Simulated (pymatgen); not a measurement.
# Li₃Hg with part of its Li replaced by Cs

Li₃Hg, tetragonal, space group I4/mmm (No. 139), a = 4.205 Å and c = 7.682 Å (computed by DFT). Kinematic patterns for neutrons of 1 Å, with 50 % of the Li atoms replaced at random by Cs. Each pattern is scaled to its strongest line.

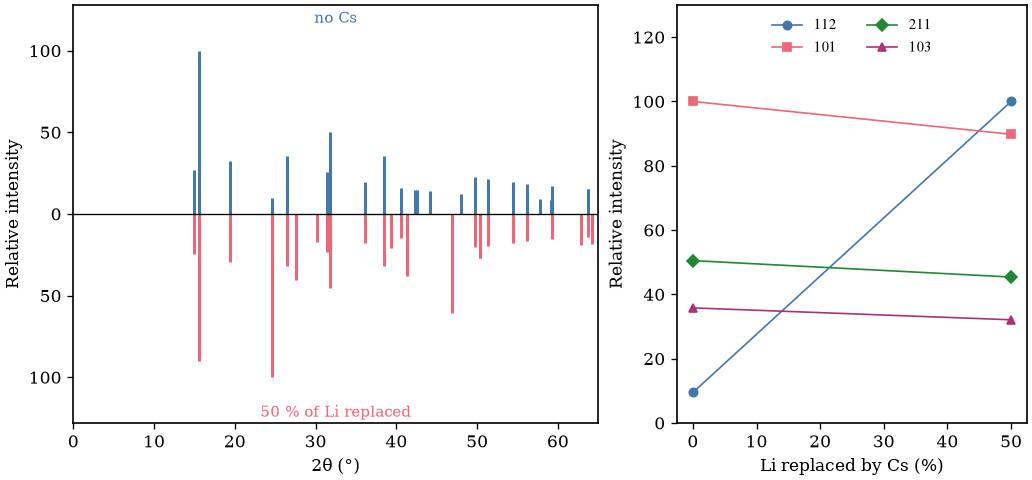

(112) at 24.56° changes most, from 10 % of the strongest line to 100 %. For neutrons Li has a scattering length of −1.9 fm and Cs one of 5.4 fm, so the site's average goes to 1.8 fm. The cell was kept fixed, so the lines stay where they are; in a real solid solution the lattice constants would change too and shift them. Whether Li₃Hg takes this structure at room conditions isn't tested here.

Measured cost of the runs behind these results (pymatgen, neutron powder pattern, Li3Hg): 2 runs, 1.6 s each, on 1 thread of Arm Neoverse V1, shared host.
